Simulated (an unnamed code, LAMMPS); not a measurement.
## Glassy 69SiO2-9K2O-9ZnO-12BaO (mol %) (89 atoms) in motion

How do the atoms of glassy 69SiO2-9K2O-9ZnO-12BaO (mol %) (89 atoms) move, and what local order do they keep?

Calculated with the unnamed code; Kohn-Sham DFT, revPBE, PAW (set soft_2), plane waves.

## (1) Set-up

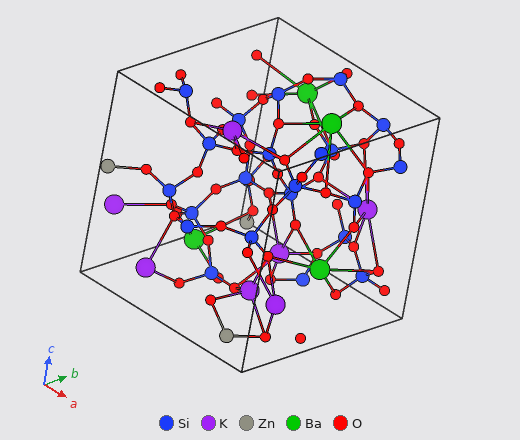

The starting structure, seen from a free direction (silicon blue, potassium purple, zinc grey, barium green, oxygen red). Bonds to atoms that aren't drawn are left out. Some periodic images of atoms are drawn too.

The cell holds 89 atoms: 22 Si, 6 K, 3 Zn, 4 Ba and 54 O. Cell: a = 11.126 Å, b = 11.126 Å, c = 11.126 Å, α = 90.0°, β = 90.0°, γ = 90.0°. 89 atoms (22 Si, 6 K, 3 Zn, 4 Ba, 54 O) placed at random at 2.94 g/cm³, melted at 4000 K for 10 ps at fixed volume with the Morse and Coulomb pair potential with partial charges (Pedone, Malavasi, Menziani, Cormack and Segre, J. Phys. Chem. B 110, 11780 (2006)). Quenched from 4000 K to 300 K at 10 K/ps and fixed volume, held 10 ps at zero pressure.

Limits known from the start: The quench rate of 10 K/ps is many orders above laboratory rates, so the cell is likely richer in defects and strain than a real sample. The starting topology of bonds comes from the classical model, and needn't be the one that DFT or experiment would give. Sampling is at Γ alone, for a cell whose shortest periodic width is 11 Å. The levels lack spin–orbit coupling, which is large for the heavy elements here.

## (2) The classical run that made the cell

A classical potential makes the cell.

This step: classical MD, Morse and Coulomb pair potential with partial charges (Pedone, Malavasi, Menziani, Cormack and Segre, J. Phys. Chem. B 110, 11780 (2006)) (LAMMPS 22 Jul 2025 - Update 4).

in.lmp

```
# melt-quench of Si22K6Zn3Ba4O54
units metal
atom_style charge
boundary p p p
region box block 0 11.1665 0 11.1665 0 11.1665
create_box 5 box
mass 1 28.0850   # Si
mass 2 39.0983   # K
mass 3 65.3800   # Zn
mass 4 137.3270   # Ba
mass 5 15.9990   # O
create_atoms 1 random 22 888108 NULL overlap 1.5 maxtry 2000
create_atoms 2 random 6 888115 NULL overlap 1.5 maxtry 2000
create_atoms 3 random 3 888122 NULL overlap 1.5 maxtry 2000
create_atoms 4 random 4 888129 NULL overlap 1.5 maxtry 2000
create_atoms 5 random 54 888136 NULL overlap 1.5 maxtry 2000
pair_style hybrid/overlay pedone 5.5 coul/long 8.0
pair_coeff * * coul/long
pair_coeff 1 5 pedone 0.340554 2.006700 2.100000 1   # Si-O
pair_coeff 2 5 pedone 0.011612 2.062605 3.305308 5   # K-O
pair_coeff 3 5 pedone 0.001221 3.150679 2.851850 1   # Zn-O
pair_coeff 4 5 pedone 0.065011 1.547596 3.393410 5   # Ba-O
pair_coeff 5 5 pedone 0.042395 1.379316 3.618701 22   # O-O
set type 1 charge 2.4
set type 2 charge 0.6
set type 3 charge 1.2
set type 4 charge 1.2
set type 5 charge -1.2
kspace_style pppm 1.0e-4
neigh_modify delay 0 every 1 check yes
thermo_style custom step time temp pe press density
thermo_modify norm yes
timestep 0.002
thermo 100
# [... 15 lines left out ...]
fix md all nvt temp 4000 300 0.2
run 185000 post no
unfix md
thermo 1666
fix md all npt temp 300 300 0.2 iso 0 0 2
run 5000 post no
unfix md
write_dump all custom glass.dump id type xs ys zs modify sort id
```

The run is started by

```
lmp -in in.lmp -log none -nocite
```

Numbers of over 12 decimals in the logs are rounded to 6 here.

Log:

```text
LAMMPS (22 Jul 2025 - Update 4)
Created orthogonal box = (0 0 0) to (11.1665 11.1665 11.1665)
Created 22 atoms
Created 6 atoms
Created 3 atoms
Created 4 atoms
Created 54 atoms
PPPM initialization ...
  G vector (1/distance) = 0.38021251
  grid = 12 12 12
  estimated relative force accuracy = 5.9053179e-05
   Step          Time           Temp          PotEng         Press         Density
         0   0              0             -2.0745002      683254.48      2.9360274
       100   0.2            0             -14.498466     -20056.153      2.9360274
       102   0.204          0             -14.502583     -19010.507      2.9360274
Minimization stats:
  Stopping criterion = energy tolerance
  Energy initial, next-to-last, final =
      -2.0745001931249  -14.5011615017583  -14.5025833315169
  Force two-norm initial, final = 287.58243 2.1181651
  Iterations, force evaluations = 102 132
   Step          Time           Temp          PotEng         Press         Density
         0   0              4000          -14.502583      15893.492      2.9360274
       500   1              2008.5698     -14.321504      15469.561      2.9360274
      1000   2              2078.7269     -14.31383       4870.8562      2.9360274
   Step          Time           Temp          PotEng         Press         Density
      1000   2              2078.7269     -14.31383       4870.8562      2.9360274
      1666   3.332          3923.2252     -13.942962      35655.137      2.9360274
      2499   4.998          3910.802      -14.0257        24717.422      2.9360274
      3332   6.664          4318.9401     -14.065261      2974.0076      2.9360274
      4165   8.33           3431.7434     -13.968         12066.885      2.9360274
      4998   9.996          3409.0403     -13.95372      -14219.964      2.9360274
[... 2 lines left out ...]
   Step          Time           Temp          PotEng         Press         Density
[... 12 lines left out ...]
   Step          Time           Temp          PotEng         Press         Density
[... 1 line left out ...]
    191590   383.18         296.68382     -14.633019     -5153.1018      2.9905105
    193256   386.512        305.62121     -14.641301     -3646.0259      2.9927831
    194922   389.844        281.4021      -14.628983     -8042.4049      2.9932304
    196000   392            308.90307     -14.631625     -11816.875      2.9685228
```

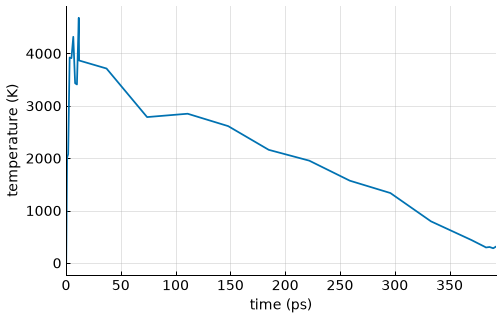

Temperature against time.

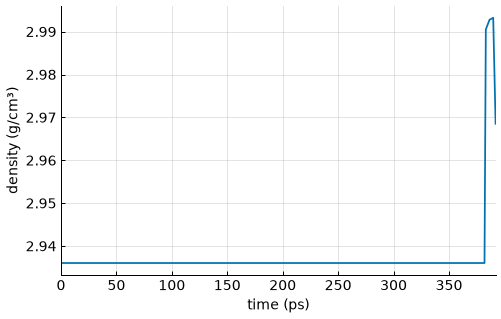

Density, plotted against time.

## (3) Dynamics started at 300 K

A Langevin thermostat couples each atom to a heat bath, at the price of damped dynamics. The time step is 1.0 fs.

input.yaml

```yaml
crystal:
  lattice:
    - [11.12561, 0.0, 0.0]
    - [0.0, 11.12561, 0.0]
    - [0.0, 0.0, 11.12561]
  atoms:
    - { symbol: Si, position: [0.76864, 0.17519, 0.51056] }
    - { symbol: Si, position: [0.64658, 0.94241, 0.24526] }
    - { symbol: Si, position: [0.57633, 0.61223, 0.51475] }
    - { symbol: Si, position: [0.39934, 0.39594, 0.0888] }
    - { symbol: Si, position: [0.82048, 0.33995, 0.74853] }
    - { symbol: Si, position: [0.51295, 0.04057, 0.47236] }
    - { symbol: Si, position: [0.88681, 0.81859, 0.20459] }
    - { symbol: Si, position: [0.56241, 0.842, 0.66206] }
    - { symbol: Si, position: [0.96221, 0.58623, 0.67463] }
    - { symbol: Si, position: [0.22271, 0.21004, 0.95758] }
    - { symbol: Si, position: [0.29561, 0.628, 0.44813] }
    - { symbol: Si, position: [0.22911, 0.39295, 0.30365] }
    - { symbol: Si, position: [0.14148, 0.82742, 0.30957] }
    - { symbol: Si, position: [0.26327, 0.17538, 0.49087] }
    - { symbol: Si, position: [0.73624, 0.95041, 0.84647] }
    - { symbol: Si, position: [0.39799, 0.61798, 0.92049] }
    - { symbol: Si, position: [0.32345, 0.3099, 0.71897] }
    - { symbol: Si, position: [0.52846, 0.85681, 0.99644] }
    - { symbol: Si, position: [0.95728, 0.30909, 0.98405] }
    - { symbol: Si, position: [0.23114, 0.5872, 0.71655] }
    - { symbol: Si, position: [0.97518, 0.8295, 0.78875] }
    - { symbol: Si, position: [0.55916, 0.44178, 0.74979] }
    - { symbol: K, position: [0.33913, 0.02355, 0.18568] }
    - { symbol: K, position: [0.53978, 0.18868, 0.92405] }
    - { symbol: K, position: [0.58185, 0.6038, 0.22181] }
    - { symbol: K, position: [0.83938, 0.82587, 0.50989] }
    - { symbol: K, position: [0.71872, 0.28839, 0.19036] }
    - { symbol: K, position: [0.99836, 0.14325, 0.29804] }
    - { symbol: Zn, position: [0.82064, 0.06887, 0.07457] }
    - { symbol: Zn, position: [0.03604, 0.00765, 0.54395] }
    - { symbol: Zn, position: [0.09389, 0.93325, 0.0452] }
    - { symbol: Ba, position: [0.27173, 0.96148, 0.76949] }
    - { symbol: Ba, position: [0.90284, 0.50834, 0.32775] }
    - { symbol: Ba, position: [0.74282, 0.59711, 0.9515] }
    - { symbol: Ba, position: [0.09333, 0.60458, 0.0482] }
    - { symbol: O, position: [0.90095, 0.27701, 0.84877] }
    - { symbol: O, position: [0.7696, 0.86457, 0.27933] }
    - { symbol: O, position: [0.26622, 0.65065, 0.59153] }
    - { symbol: O, position: [0.56606, 0.87326, 0.14197] }
    - { symbol: O, position: [0.80054, 0.26904, 0.40664] }
    - { symbol: O, position: [0.55918, 0.95473, 0.3614] }
    - { symbol: O, position: [0.54009, 0.39824, 0.08401] }
    - { symbol: O, position: [0.56151, 0.51704, 0.63145] }
    - { symbol: O, position: [0.12887, 0.94926, 0.3856] }
    - { symbol: O, position: [0.18866, 0.07295, 0.99335] }
    - { symbol: O, position: [0.9087, 0.70323, 0.76088] }
    - { symbol: O, position: [0.43764, 0.63114, 0.44469] }
    - { symbol: O, position: [0.11388, 0.4338, 0.23344] }
    - { symbol: O, position: [0.24995, 0.50022, 0.40428] }
    - { symbol: O, position: [0.92959, 0.93225, 0.12282] }
    - { symbol: O, position: [0.09333, 0.58411, 0.7324] }
    - { symbol: O, position: [0.68969, 0.39355, 0.79734] }
    - { symbol: O, position: [0.66398, 0.84609, 0.93228] }
    - { symbol: O, position: [0.69961, 0.06413, 0.19313] }
    - { symbol: O, position: [0.49438, 0.54126, 0.84147] }
    - { symbol: O, position: [0.18495, 0.85026, 0.16961] }
    - { symbol: O, position: [0.96669, 0.60535, 0.54404] }
    - { symbol: O, position: [0.732, 0.07092, 0.91424] }
    - { symbol: O, position: [0.91949, 0.21052, 0.08029] }
    - { symbol: O, position: [0.03775, 0.87492, 0.66565] }
    - { symbol: O, position: [0.27151, 0.22096, 0.82399] }
    - { symbol: O, position: [0.33233, 0.27367, 0.03799] }
    - { symbol: O, position: [0.34065, 0.4026, 0.22092] }
    - { symbol: O, position: [0.06959, 0.81934, 0.89596] }
    - { symbol: O, position: [0.45811, 0.72492, 0.99729] }
    - { symbol: O, position: [0.66913, 0.92472, 0.72703] }
    - { symbol: O, position: [0.87224, 0.91531, 0.831] }
    - { symbol: O, position: [0.48468, 0.79311, 0.76481] }
    - { symbol: O, position: [0.46762, 0.33089, 0.75118] }
    - { symbol: O, position: [0.29266, 0.65023, 0.8327] }
    - { symbol: O, position: [0.32687, 0.26418, 0.59018] }
    - { symbol: O, position: [0.3801, 0.10056, 0.44239] }
    - { symbol: O, position: [0.6246, 0.13078, 0.50646] }
    - { symbol: O, position: [0.4592, 0.97535, 0.95773] }
    - { symbol: O, position: [0.67709, 0.56069, 0.42321] }
    - { symbol: O, position: [0.23182, 0.73322, 0.37607] }
    - { symbol: O, position: [0.21415, 0.26455, 0.37322] }
    - { symbol: O, position: [0.78983, 0.25465, 0.63745] }
    - { symbol: O, position: [0.34766, 0.50845, 0.00806] }
    - { symbol: O, position: [0.60692, 0.73816, 0.57858] }
    - { symbol: O, position: [0.10706, 0.29443, 0.95786] }
    - { symbol: O, position: [0.99619, 0.78795, 0.29047] }
    - { symbol: O, position: [0.92567, 0.43841, 0.01496] }
    - { symbol: O, position: [0.86067, 0.69486, 0.13217] }
    - { symbol: O, position: [0.2714, 0.44355, 0.72663] }
    - { symbol: O, position: [0.8581, 0.06014, 0.5101] }
    - { symbol: O, position: [0.50025, 0.94473, 0.58035] }
    - { symbol: O, position: [0.88689, 0.47111, 0.71208] }
    - { symbol: O, position: [0.16549, 0.11286, 0.56456] }
kpoints:
  mp_grid: { grid: [1, 1, 1] }
hamiltonian:
  xc: revpbe
scf:
  occupations: { method: fermi_dirac, width: 0.05 }
output:
  forces: true
md:
  timestep: 1.0
  n_steps: 199
  ensemble: nvt_langevin
  temperature: 300
  initial_velocities: maxwell_boltzmann
  seed: 8072
```

The run is started by

```
dft run input.yaml --threads 4 --pin off --max-ram 8192MiB --backend cpu --events-out ev --progress --plain --runs-dir out
```

Log:

```text
Warning: md: disabling space-group detection — thermal motion breaks the input geometry's symmetry, so no spatial operation reduces the k-mesh or symmetrises the density; time reversal is kept, so that k and −k are solved as one point where they differ and the mesh holds both, and exact exchange and, on two spinor components, a DFT+U term hold to it where the run has them: [...]
Engine: dft, aarch64-unknown-linux-gnu
Pseudopotentials: kind: paw
Pseudopotential: Si, paw, valence charge 4, recommended cutoff 420 eV (normal), Si.paw
Pseudopotential: K, paw, valence charge 9, recommended cutoff 420 eV (normal), K.paw
Pseudopotential: Zn, paw, valence charge 12, recommended cutoff 420 eV (normal), Zn.paw
Pseudopotential: Ba, paw, valence charge 10, recommended cutoff 420 eV (normal), Ba.paw
Pseudopotential: O, paw, valence charge 6, recommended cutoff 420 eV (normal), O.paw
[... 5 lines on functional and potentials left out ...]
Crystal: 89 atoms, lattice volume = 1377.119 Å³
Basis set: ecut = 420 eV, 26961 PW (Γ), exchange–correlation on 150×150×150 points (8 copies of the dense FFT grid, shifted against one another)
Bands: 360, of which v1, the nominal top of the filled ones, is band 271 counted from 1 (270 counted from 0)
Symmetry: 1 space group operations
k-points: 1
[... 16 lines on functional and potentials left out ...]
Initial density: superposition of atomic densities (neutral atoms: chi_scale 0, normalization atom), corrected by the library's trained network
Initial wavefunctions: pseudopotential atomic-orbital guess
Functional: x = revpbe(κ = 1.245, μ = 0.219515), c = pbe(β = 0.066725)
SCF iter   1: F=—  HF=-87877.419456 eV  |F-HF|=—  |Δ(HF+E_count)|=         —  Δρ=3.45e-3  dr2=1.87e-1  ethr=1.77e-3  ⟨swp⟩=6.0  Hψ=1699  notcnv=0  defer=69
preconditioner: auto → Resta (q_TF=auto, 2.336 Å⁻¹)  ε∞=3.3  [insulator: Δε(μ)=3.199 eV  Ē_g=15.085 eV  σ=0.050 eV  W_gap=1.00  n_scr=304 (ndim 8)  ℏωp=22.9 eV  f_vac=0.153  D(μ)=0.00/eV (n_scr^D=0)  ε∞_Penn≈3.3]
SCF iter   2: F=—  HF=-87877.403516 eV  |F-HF|=—  |Δ(HF+E_count)|=   1.59e-2  Δρ=1.80e-3  dr2=3.37e-2  ethr=3.45e-5  ⟨swp⟩=2.0  Hψ=634  notcnv=0  defer=82
SCF iter   3: F=—  HF=-87877.408274 eV  |F-HF|=—  |Δ(HF+E_count)|=   4.76e-3  Δρ=7.57e-4  dr2=1.05e-2  ethr=6.21e-6  ⟨swp⟩=2.0  Hψ=493  notcnv=0  defer=82
SCF iter   4: F=—  HF=-87877.409590 eV  |F-HF|=—  |Δ(HF+E_count)|=   1.32e-3  Δρ=2.64e-4  dr2=9.71e-4  ethr=1.94e-6  ⟨swp⟩=2.0  Hψ=498  notcnv=0  defer=82
SCF iter   5: F=—  HF=-87877.409744 eV  |F-HF|=—  |Δ(HF+E_count)|=   1.54e-4  Δρ=1.18e-4  dr2=2.22e-4  ethr=1.79e-7  ⟨swp⟩=2.0  Hψ=505  notcnv=0  defer=82
SCF iter   6: F=—  HF=-87877.409969 eV  |F-HF|=—  |Δ(HF+E_count)|=   2.24e-4  Δρ=6.95e-5  dr2=5.55e-5  ethr=4.09e-8  ⟨swp⟩=2.0  Hψ=485  notcnv=0  defer=82
SCF iter   7: F=—  HF=-87877.407949 eV  |F-HF|=—  |Δ(HF+E_count)|=   2.02e-3  Δρ=1.85e-5  dr2=4.96e-6  ethr=1.02e-8  ⟨swp⟩=2.0  Hψ=629  notcnv=0  defer=82
SCF iter   8: F=—  HF=-87877.407954 eV  |F-HF|=—  |Δ(HF+E_count)|=   5.42e-6  Δρ=7.25e-6  dr2=7.63e-7  ethr=9.14e-10  ⟨swp⟩=2.0  Hψ=491  notcnv=0  defer=82
SCF iter   9: F=—  HF=-87877.407955 eV  |F-HF|=—  |Δ(HF+E_count)|=   1.00e-6  Δρ=4.73e-6  dr2=2.61e-7  ethr=1.41e-10  ⟨swp⟩=2.0  Hψ=526  notcnv=0  defer=82
SCF iter  10: F=-87877.407956 eV  HF=-87877.407955 eV  |F-HF|=2.17e-8  |Δ(HF+E_count)|=   5.57e-8  Δρ=1.12e-6  dr2=1.79e-8  ethr=1.64e-11  ⟨swp⟩=2.0  Hψ=1140  notcnv=0
SCF 1 converged in 10 iterations: F = -87877.407956 eV  dr2 = 1.79e-8
[... from here on, the SCF cycles and remarks between the steps are left out, and one step in 2 is shown ...]
md step     0: t =     0.00 fs  T =   296.6 K  F+E_penalty+E_count = -87877.40795552 eV  E_kin = 3.412464 eV  (10 SCF iters)
md step     1: t =     1.00 fs  T =   280.6 K  F+E_penalty+E_count = -87877.27770923 eV  E_kin = 3.228136 eV  (8 SCF iters)
md step     3: t =     3.00 fs  T =   288.5 K  F+E_penalty+E_count = -87877.44638170 eV  E_kin = 3.319301 eV  (8 SCF iters)
md step     5: t =     5.00 fs  T =   355.9 K  F+E_penalty+E_count = -87878.10214115 eV  E_kin = 4.094033 eV  (6 SCF iters)
md step     7: t =     7.00 fs  T =   428.8 K  F+E_penalty+E_count = -87878.96444075 eV  E_kin = 4.933281 eV  (6 SCF iters)
md step     9: t =     9.00 fs  T =   485.0 K  F+E_penalty+E_count = -87879.72631621 eV  E_kin = 5.579430 eV  (6 SCF iters)
md step    11: t =    11.00 fs  T =   533.3 K  F+E_penalty+E_count = -87880.25310690 eV  E_kin = 6.135577 eV  (6 SCF iters)
md step    13: t =    13.00 fs  T =   530.7 K  F+E_penalty+E_count = -87880.45326437 eV  E_kin = 6.105578 eV  (6 SCF iters)
md step    15: t =    15.00 fs  T =   527.0 K  F+E_penalty+E_count = -87880.36525896 eV  E_kin = 6.063240 eV  (6 SCF iters)
md step    17: t =    17.00 fs  T =   522.9 K  F+E_penalty+E_count = -87880.10925099 eV  E_kin = 6.015022 eV  (6 SCF iters)
md step    19: t =    19.00 fs  T =   497.8 K  F+E_penalty+E_count = -87879.80321814 eV  E_kin = 5.726613 eV  (6 SCF iters)
md step    21: t =    21.00 fs  T =   462.9 K  F+E_penalty+E_count = -87879.54775057 eV  E_kin = 5.324904 eV  (6 SCF iters)
md step    23: t =    23.00 fs  T =   441.6 K  F+E_penalty+E_count = -87879.41070617 eV  E_kin = 5.080491 eV  (6 SCF iters)
md step    25: t =    25.00 fs  T =   436.0 K  F+E_penalty+E_count = -87879.39696548 eV  E_kin = 5.015515 eV  (6 SCF iters)
[...]
md step   191: t =   191.00 fs  T =   330.5 K  F+E_penalty+E_count = -87881.87979942 eV  E_kin = 3.802609 eV  (6 SCF iters)
md step   193: t =   193.00 fs  T =   342.1 K  F+E_penalty+E_count = -87882.05744894 eV  E_kin = 3.935446 eV  (6 SCF iters)
md step   195: t =   195.00 fs  T =   338.5 K  F+E_penalty+E_count = -87882.21088806 eV  E_kin = 3.894178 eV  (6 SCF iters)
md step   197: t =   197.00 fs  T =   360.1 K  F+E_penalty+E_count = -87882.30892101 eV  E_kin = 4.142668 eV  (6 SCF iters)
md step   199: t =   199.00 fs  T =   361.6 K  F+E_penalty+E_count = -87882.29707128 eV  E_kin = 4.159841 eV  (8 SCF iters)
SCF converged after 8 iterations
Free energy (F): -87882.297071 eV
Harris-Foulkes:  -87882.297071 eV  (|F-HF|=2.82e-8)
Internal energy: -87882.297071 eV  (E = F + TS)
E sigma→0 (E₀):  -87882.297071 eV
Fermi energy:    5.843560 eV
--- Per-component energies (eV) ---
  E_band       = -2305.436401
  E_kinetic    = 13182.712792
  E_local      = -39954.926500  (includes V_loc(G=0)·N_el)
  E_nonlocal   = 5227.335165
  E_hartree    = 15314.627217
  E_xc         = -7161.854764
  E_vxc        = -7866.227786  (∫ρ·V_xc dr)
  E_paw        = -51095.632745  (= ΣΔE_a)
  E_vpaw       = -3523.718493  (= ΣTr[D̂ρ^β])
  E_aug_tail   = 0.133654  (compensation charges beyond the density's cutoff)
  E_ewald      = -23392.911190
  E_core_change = -1.780700  (= ΣΔE_core)
  E_smearing   = -0.000000  (= −TS)
  E_closure    = 0.000000  (closes the sum)
  Σ components = -87882.297071   (vs F -87882.297071, Δ=0.00e0)
--- Forces (eV/Å), atoms counted from 1 ---
  atom   1  Si     0.13682229    -1.21857619     0.17429419
  atom   2  Si    -1.10688321    -0.52795327     1.20000576
  atom   3  Si    -1.07635720     0.58558516    -0.78969093
  atom   4  Si    -1.29095969    -0.14890419     1.15738819
  atom   5  Si     2.26626936     1.09187263     0.77960751
  atom   6  Si    -0.89635618    -0.95225815    -1.42792411
  atom   7  Si     1.33480393    -0.14451257    -0.01368206
  atom   8  Si     0.66098361    -0.44299544     0.58981317
  atom   9  Si     0.43179798    -0.94782673    -0.40993957
  atom  10  Si     0.70520734     0.29896674    -0.49545228
  atom  11  Si    -0.12271291    -0.92262595    -0.34426302
  atom  12  Si    -0.15971706     0.25513601     0.78069998
  atom  13  Si    -0.80238902    -0.51656050     0.00870373
  atom  14  Si    -1.01157374     0.14695635    -0.13367670
[...]
atom  88  O     -0.60060839    -1.05335940     0.64853307
  atom  89  O      0.23596186     1.44021250    -0.48104061
  max |Σ_I F_I| component: 1.23e-4 eV/Å
--- MD trajectory: 199 steps, t = 0.0 → 199.0 fs ---
  final state: T = 361.6 K   F+E_penalty+E_count = -87882.29707128 eV   E_kin = 4.159841 eV
```

Run time: 25 min. Hardware: 4 threads of Arm Neoverse V2, shared host; peak memory 1.9 GiB; 1.6 h of CPU time.

Reading the cycles: dr2 is the Hartree energy of the density residual (eV), the measure of convergence; HF is the Harris–Foulkes estimate of the energy, which meets the free energy F at convergence.

The program notes that it switched symmetry off.

[end of part 1 of 3]

[Logs are printed without paths, hosts, clocks, repeated set-up lines and the standing remarks that a program may print on its own settings, such as how far it seeks lower states.]

[Hosts, paths, dates, database ids (printed as entryN), source tags and the programs' standing remarks are cut or masked in the printed files.]
